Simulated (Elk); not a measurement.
**Magnetic state of LaCrAsO from several starts**

Aim: find out whether LaCrAsO carries moments, and which collinear order costs least.

Program: Elk 11.2.3 (patched build). Level of theory: PBE; all-electron APW+lo, Dirac cores, scalar-relativistic bands. Results are calculated unless marked as measured.

## (1) The starting structure

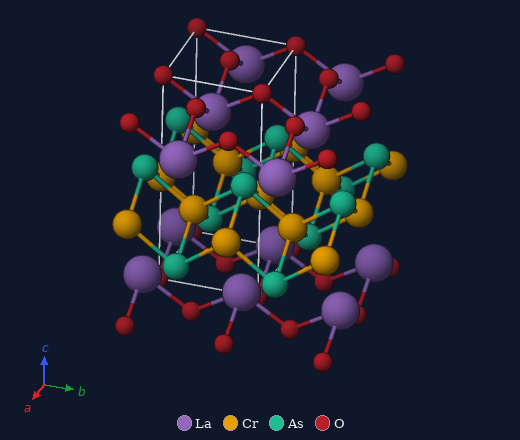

Start, viewed from a free direction; lanthanum purple, chromium orange, arsenic teal, oxygen red. 2×2×1 cells are drawn. Some periodic images of atoms are drawn too.

Structure file:

```cif
data_structure
_symmetry_space_group_name_H-M 'P 1'
_symmetry_Int_Tables_number 1
_cell_length_a 4.0412
_cell_length_b 4.0412
_cell_length_c 8.9863
_cell_angle_alpha 90.000
_cell_angle_beta 90.000
_cell_angle_gamma 90.000
_cell_volume 146.76
loop_
_atom_site_label
_atom_site_type_symbol
_atom_site_fract_x
_atom_site_fract_y
_atom_site_fract_z
_atom_site_occupancy
La1 La 0.50000 0.00000 0.13650 1
La2 La 0.00000 0.50000 0.86350 1
Cr3 Cr 0.00000 0.00000 0.50000 1
Cr4 Cr 0.50000 0.50000 0.50000 1
As5 As 0.50000 0.00000 0.66250 1
As6 As 0.00000 0.50000 0.33750 1
O7 O 0.00000 0.00000 0.00000 1
O8 O 0.50000 0.50000 0.00000 1
```

## (2) Start 1: ferro ++

The parallel start comes first: it fits the smallest cell, keeps the most symmetry and shows whether parallel moments form.

The last three numbers of an atom's line are a seed field in its sphere. It points against the wanted moment and shrinks by the factor reducebf each loop.

The input, elk.in:

```
tasks
  0
  33
  73

xctype
  20

rgkmax
  7.0

nempty
  8

swidth
  0.003675

reducebf
  0.5

epsengy
  1e-05

maxscl
  100

lmaxi
  3

spinpol
  .true.

sppath
  './'

avec
  7.63676121484 0.00000000000 0.00000000000
  0.00000000000 7.63676121484 0.00000000000
  0.00000000000 0.00000000000 16.98164587372

atoms
  4
  'La.in'
  2
  0.5000000000 0.0000000000 0.1365000000   0.000000 0.000000 0.000000
  0.0000000000 0.5000000000 0.8635000000   0.000000 0.000000 0.000000
  'Cr.in'
  2
  0.0000000000 0.0000000000 0.5000000000   0.000000 0.000000 -0.125000
  0.5000000000 0.5000000000 0.5000000000   0.000000 0.000000 -0.125000
  'As.in'
  2
  0.5000000000 0.0000000000 0.6625000000   0.000000 0.000000 0.000000
  0.0000000000 0.5000000000 0.3375000000   0.000000 0.000000 0.000000
  'O.in'
  2
  0.0000000000 0.0000000000 0.0000000000   0.000000 0.000000 0.000000
  0.5000000000 0.5000000000 0.0000000000   0.000000 0.000000 0.000000

ngridk
  8 8 4

plot3d
  0 0 0
  1 0 0
  0 1 0
  0 0 1
  21 21 45
```

On the command line:

```
OMP_NUM_THREADS=4 elk
```

Numbers of over 12 decimals in the logs are rounded to 6 here.

Output:

```text
Warning(init1): few empty states an atom for a second variation :    8.000000000
 they are its basis, with spin, DFT+U, afieldc (12 by default), in Hartree-Fock and RDMFT; 30 and more for pressures
Warning(gndstate): core states of species 1 leak from the muffin-tin :   0.4096810132E-03
Warning(gndstate): core states of species 3 leak from the muffin-tin :   0.2197655093E-03

--- INFO.OUT ---
┌─────────────────────────┐
│ Elk code version 11.2.3 │
└─────────────────────────┘

All units are atomic (Hartree, Bohr, etc.)

┌─────────────────────────────────────────────────┐
│ Ground-state run starting from atomic densities │
└─────────────────────────────────────────────────┘

Lattice vectors :
   7.636761215       0.000000000       0.000000000
   0.000000000       7.636761215       0.000000000
   0.000000000       0.000000000       16.98164587

Reciprocal lattice vectors :
  0.8227552401       0.000000000       0.000000000
   0.000000000      0.8227552401       0.000000000
   0.000000000       0.000000000      0.3699986064

Unit cell volume      :    990.3716566
Brillouin zone volume :   0.2504617451

Muffin-tin inner radius fraction :   0.1000000000E-01

Nuclei treated as point charges

Species : 1 (La)
 parameters loaded from : La.in
 name : lanthanum
 nuclear charge    :   -57.00000000
 electronic charge :    57.00000000
 atomic mass :    253209.2366
 muffin-tin radius :    2.688543336
 number of radial points in muffin-tin :   1393
 inner part over the whole radius :   0.9924899435E-02
 number on inner part of muffin-tin    :    995
 approximate nuclear radius :   0.9226798129E-04
 number of mesh points to nuclear radius :    506
 atomic positions (lattice), magnetic fields (Cartesian) :
  1 :   0.25000000  0.25000000  0.13650000    0.00000000  0.00000000  0.00000000
  2 :  -0.25000000 -0.25000000 -0.13650000    0.00000000  0.00000000  0.00000000

Species : 2 (Cr)
 parameters loaded from : Cr.in
 name : chromium
 nuclear charge    :   -24.00000000
 electronic charge :    24.00000000
 atomic mass :    94783.09202
 muffin-tin radius :    2.330576736
 number of radial points in muffin-tin :    993
 inner part over the whole radius :   0.9943926300E-02
 number on inner part of muffin-tin    :    699
 approximate nuclear radius :   0.6987106690E-04
 number of mesh points to nuclear radius :    329
 atomic positions (lattice), magnetic fields (Cartesian) :
  1 :  -0.25000000  0.25000000  0.50000000    0.00000000  0.00000000 -0.12500000
  2 :   0.25000000 -0.25000000  0.50000000    0.00000000  0.00000000 -0.12500000

Species : 3 (As)
 parameters loaded from : As.in
 name : arsenic
 nuclear charge    :   -33.00000000
 electronic charge :    33.00000000
 atomic mass :    136573.7220
 muffin-tin radius :    2.330576736
 number of radial points in muffin-tin :    993
 inner part over the whole radius :   0.9947309502E-02
 number on inner part of muffin-tin    :    702
 approximate nuclear radius :   0.7712558785E-04
 number of mesh points to nuclear radius :    342
 atomic positions (lattice), magnetic fields (Cartesian) :
  1 :   0.25000000  0.25000000 -0.33750000    0.00000000  0.00000000  0.00000000
  2 :  -0.25000000 -0.25000000  0.33750000    0.00000000  0.00000000  0.00000000

Species : 4 (O)
 parameters loaded from : O.in
 name : oxygen
 nuclear charge    :   -8.000000000
 electronic charge :    8.000000000
 atomic mass :    29165.12205
 muffin-tin radius :    1.728349288
 number of radial points in muffin-tin :    593
 inner part over the whole radius :   0.9838150659E-02
 number on inner part of muffin-tin    :    407
 approximate nuclear radius :   0.5115538663E-04
 number of mesh points to nuclear radius :    173
 atomic positions (lattice), magnetic fields (Cartesian) :
  1 :  -0.25000000  0.25000000  0.00000000    0.00000000  0.00000000  0.00000000
  2 :   0.25000000 -0.25000000  0.00000000    0.00000000  0.00000000  0.00000000

Total number of atoms per unit cell :    8
Total muffin-tin volume :    418.1575368
 ratio of muffin-tin to unit cell volume :   0.4222228434

Spin treatment :
 spin-polarised
 global magnetic field (Cartesian) :    0.000000000       0.000000000       0.000000000
 collinear magnetisation in z-direction

Number of Bravais lattice symmetries :   16
Number of crystal symmetries         :   16
Crystal has inversion symmetry
Real symmetric eigensolver will be used

k-point grid :      8     8     4
k-point offset :    0.000000000       0.000000000       0.000000000
k-point set is reduced with full crystal symmetry group
Total number of k-points :       45

Muffin-tin radius times maximum |G+k| :    7.000000000
 using average radius
Maximum |G+k| for APW functions       :    3.084364157
Maximum (1/2)|G+k|²                   :    4.756651128
Maximum |G| for potential and density :    12.00000000
Constant for pseudocharge density :    8
 order of it for each species :   15  15  15  15
 order of it for pair densities of each species (exact exchange by exxq0 0: 15) :   14  10  10   4
Radial integration step length :    1

G-vector grid sizes :     30    30    70
Number of G-vectors :    28993

Maximum angular momentum used for
 APW functions            :    8
 outer part of muffin-tin :    6
 inner part of muffin-tin :    3

Total nuclear charge    :   -244.0000000
Total core charge       :    152.0000000
Total valence charge    :    92.00000000
Total excess charge     :    0.000000000
Total electronic charge :    244.0000000

Effective Wigner radius, rₛ :   0.9895549655

Number of empty states         :     64
Total number of valence states :    222
Total number of core states    :    152

Third-order local-orbitals added for an l without core states : T
Total number of local-orbitals :    128

Exchange-correlation functional :     20     0     0
 Perdew-Burke-Ernzerhof, Phys. Rev. Lett. 77, 3865 (1996)
 gradient requirement :    1
 generalised gradient approximation (GGA)

Smearing type :    3
 Fermi-Dirac
Smearing width :   0.3675000000E-02
Effective electronic temperature (K) :    1160.473216

Mixing type :    3
 Broyden mixing, J. Phys. A: Math. Gen. 17, L317 (1984)

Kohn-Sham potential initialised from atomic data

┌──────────────────────────────┐
│ Self-consistent loop started │
└──────────────────────────────┘

┌─────────────────┐
│ Loop number : 1 │
└─────────────────┘

Energies :
 Fermi                       :     0.240514
 sum of occupied eigenvalues :     -14413.977558837
 electron kinetic            :      25077.374773930
 core electron kinetic       :      24383.481136430
 Coulomb                     :     -48156.432316085
 Coulomb potential           :     -38572.985292503
 nuclear-nuclear             :     -2521.1850750183
[...]
(states/Hartree/unit cell)

Estimated indirect band gap :   0.1457879040E-03
 from k-point 36 to k-point 41
Estimated direct band gap   :   0.7606363377E-03
 at k-point 36

Charges :
 core                        :    152.0000000
 valence                     :    92.00000000
 interstitial                :    12.90985084
 muffin-tins (core leakage)
  species : 1 (La)
   atom 1                    :    54.54782845     (  0.4149217203E-03)
   atom 2                    :    54.54782845     (  0.4149217203E-03)
  species : 2 (Cr)
   atom 1                    :    21.21070516     ( -0.2217799135E-06)
   atom 2                    :    21.21070516     ( -0.2217799135E-06)
  species : 3 (As)
   atom 1                    :    31.66388926     (  0.2231774961E-03)
   atom 2                    :    31.66388926     (  0.2231774961E-03)
  species : 4 (O)
   atom 1                    :    8.122651706     ( -0.2561866848E-06)
   atom 2                    :    8.122651706     ( -0.2561866848E-06)
 total in muffin-tins        :    231.0901492
 total calculated charge     :    243.9967144
 total charge                :    244.0000000
 error                       :   0.3285586569E-02

Moments :
 interstitial                :   0.2470114626
 muffin-tins
  species : 1 (La)
   atom 1                    :  -0.1587877316E-01
   atom 2                    :  -0.1587877316E-01
  species : 2 (Cr)
   atom 1                    :    1.178251425
   atom 2                    :    1.178251425
  species : 3 (As)
   atom 1                    :  -0.2743857474E-01
   atom 2                    :  -0.2743857474E-01
  species : 4 (O)
   atom 1                    :  -0.1469227844E-02
   atom 2                    :  -0.1469227844E-02
 total in muffin-tins        :    2.266929699
 total moment                :    2.513941162

RMS change in Kohn-Sham potential (target) :    3.148087461     (  0.1000000000E-05)
Absolute change in total energy (target)   :   0.7573010840     (  0.1000000000E-04)

[... loops 3 to 25 left out ...]

┌──────────────────┐
│ Loop number : 26 │
└──────────────────┘

Energies :
 Fermi                       :     0.312487
 sum of occupied eigenvalues :     -14382.841742151
 electron kinetic            :      25087.834592591
 core electron kinetic       :      24381.293247905
 Coulomb                     :     -48166.963935860
 Coulomb potential           :     -38570.229848119
 nuclear-nuclear             :     -2521.1850750183
 electron-nuclear            :     -52773.557222681
 Hartree                     :      7127.7783618397
 Madelung                    :     -28881.849011800
 xc potential                :     -900.25254562826
 xc effective B-field        :    -0.193942
 external B-field            :      0.000000
 exchange                    :     -678.76450439470
 correlation                 :     -12.238830582395
 electron entropic           :    -0.45559198190742E-02
 total energy                :     -23770.137234166
 (external B-field energy excluded from total)

Density of states at Fermi energy :    101.7012619
 (states/Hartree/unit cell)

Estimated indirect band gap :   0.4528578063E-03
 from k-point 8 to k-point 27
Estimated direct band gap   :   0.1932263984E-02
 at k-point 1

Charges :
 core                        :    152.0000000
 valence                     :    92.00000000
 interstitial                :    12.04693216
 muffin-tins (core leakage)
  species : 1 (La)
   atom 1                    :    54.42663677     (  0.4096810059E-03)
   atom 2                    :    54.42663677     (  0.4096810059E-03)
  species : 2 (Cr)
   atom 1                    :    22.57469648     ( -0.2217825550E-06)
   atom 2                    :    22.57469648     ( -0.2217825550E-06)
  species : 3 (As)
   atom 1                    :    31.44198286     (  0.2197655175E-03)
   atom 2                    :    31.44198286     (  0.2197655175E-03)
  species : 4 (O)
   atom 1                    :    7.533217816     ( -0.2552650411E-06)
   atom 2                    :    7.533217816     ( -0.2552650411E-06)
 total in muffin-tins        :    231.9530678
 total calculated charge     :    243.9969002
 total charge                :    244.0000000
 error                       :   0.3099824657E-02

Moments :
 interstitial                :   0.3470026834
 muffin-tins
  species : 1 (La)
   atom 1                    :  -0.8933480012E-02
   atom 2                    :  -0.8933480012E-02
  species : 2 (Cr)
   atom 1                    :    2.212133468
   atom 2                    :    2.212133468
  species : 3 (As)
   atom 1                    :  -0.8863871827E-01
   atom 2                    :  -0.8863871827E-01
  species : 4 (O)
   atom 1                    :   0.4638201113E-03
   atom 2                    :   0.4638201113E-03
 total in muffin-tins        :    4.230050179
 total moment                :    4.577052863

RMS change in Kohn-Sham potential (target) :   0.9318657709E-07 (  0.1000000000E-05)
Absolute change in total energy (target)   :   0.3591845598E-05 (  0.1000000000E-04)

Convergence targets achieved

┌──────────────────┐
│ Loop number : 27 │
└──────────────────┘

Energies :
 Fermi                       :     0.312487
 sum of occupied eigenvalues :     -14382.841752863
 electron kinetic            :      25087.834579841
 core electron kinetic       :      24381.293239694
 Coulomb                     :     -48166.963934711
 Coulomb potential           :     -38570.229851261
 nuclear-nuclear             :     -2521.1850750183
 electron-nuclear            :     -52773.557216941
 Hartree                     :      7127.7783572492
 Madelung                    :     -28881.849009080
 xc potential                :     -900.25254162976
 xc effective B-field        :    -0.193940
 external B-field            :      0.000000
 exchange                    :     -678.76450303041
 correlation                 :     -12.238830745500
 electron entropic           :    -0.45559537865282E-02
 total energy                :     -23770.137244599
 (external B-field energy excluded from total)

Density of states at Fermi energy :    101.7020927
 (states/Hartree/unit cell)

Estimated indirect band gap :   0.4534257027E-03
 from k-point 8 to k-point 27
Estimated direct band gap   :   0.1932271616E-02
 at k-point 1

Charges :
 core                        :    152.0000000
 valence                     :    92.00000000
 interstitial                :    12.04693237
 muffin-tins (core leakage)
  species : 1 (La)
   atom 1                    :    54.42663674     (  0.4096810132E-03)
   atom 2                    :    54.42663674     (  0.4096810132E-03)
  species : 2 (Cr)
   atom 1                    :    22.57469655     ( -0.2217820398E-06)
   atom 2                    :    22.57469655     ( -0.2217820398E-06)
  species : 3 (As)
   atom 1                    :    31.44198268     (  0.2197655093E-03)
   atom 2                    :    31.44198268     (  0.2197655093E-03)
  species : 4 (O)
   atom 1                    :    7.533217848     ( -0.2552652072E-06)
   atom 2                    :    7.533217848     ( -0.2552652072E-06)
 total in muffin-tins        :    231.9530676
 total calculated charge     :    243.9969002
 total charge                :    244.0000000
 error                       :   0.3099824044E-02

Moments :
 interstitial                :   0.3469984451
 muffin-tins
  species : 1 (La)
   atom 1                    :  -0.8933551945E-02
   atom 2                    :  -0.8933551945E-02
  species : 2 (Cr)
   atom 1                    :    2.212120583
   atom 2                    :    2.212120583
  species : 3 (As)
   atom 1                    :  -0.8863733860E-01
   atom 2                    :  -0.8863733860E-01
  species : 4 (O)
   atom 1                    :   0.4638377987E-03
   atom 2                    :   0.4638377987E-03
 total in muffin-tins        :    4.230027061
 total moment                :    4.577025506

┌──────────────────────────────┐
│ Self-consistent loop stopped │
└──────────────────────────────┘

Warning : core states of species 1 leak from the muffin-tin :   0.4096810132E-03

Warning : core states of species 3 leak from the muffin-tin :   0.2197655093E-03

Wrote STATE.OUT
```

It took 16 min on 4 threads of Arm Neoverse V1, shared host; peak memory 0.84 GiB.

Spin moment in the muffin-tin sphere by atom:

```tsv
atom	spin moment in the muffin-tin sphere (μB)
La1	-0.01
La2	-0.01
Cr3	2.21
Cr4	2.21
As5	-0.09
As6	-0.09
O7	0.00
O8	0.00
```

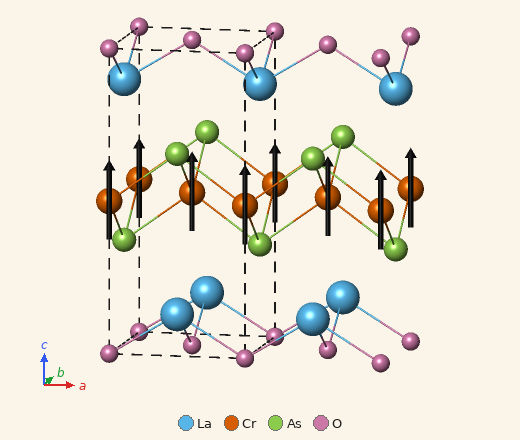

Spin moment in the muffin-tin sphere as arrows, the longest 2.21 μB. Up and down stand for the sign. Arrows give size and sign along the axis of quantisation, drawn up and down the page. 2×1×1 cells are drawn. Some periodic images of atoms are drawn too.

This step gave:

| Item | Value |
| --- | --- |
| density of states at the Fermi level | 3.737 states/eV/cell |
| moment between the spheres | 0.3470 μB |
| magnetization | 4.577 μB |
| final state | ferromagnetic |

After 27 cycles the largest moment stands at 2.21 μB.

(Continued in part 2 of 2.)

[Logs and program files are shortened in this print: banners, set-up blocks, solver, clock and traceback lines can be left out without a mark of their own.]

[Logs are printed without paths, hosts, clocks, repeated set-up lines and the standing remarks that a program may print on its own settings, such as how far it seeks lower states.]

[Hosts, paths, dates, database ids (printed as entryN), source tags and the programs' standing remarks are cut or masked in the printed files.]

[Where a cell is said to come from a database of computed structures, the database is the Materials Project.]
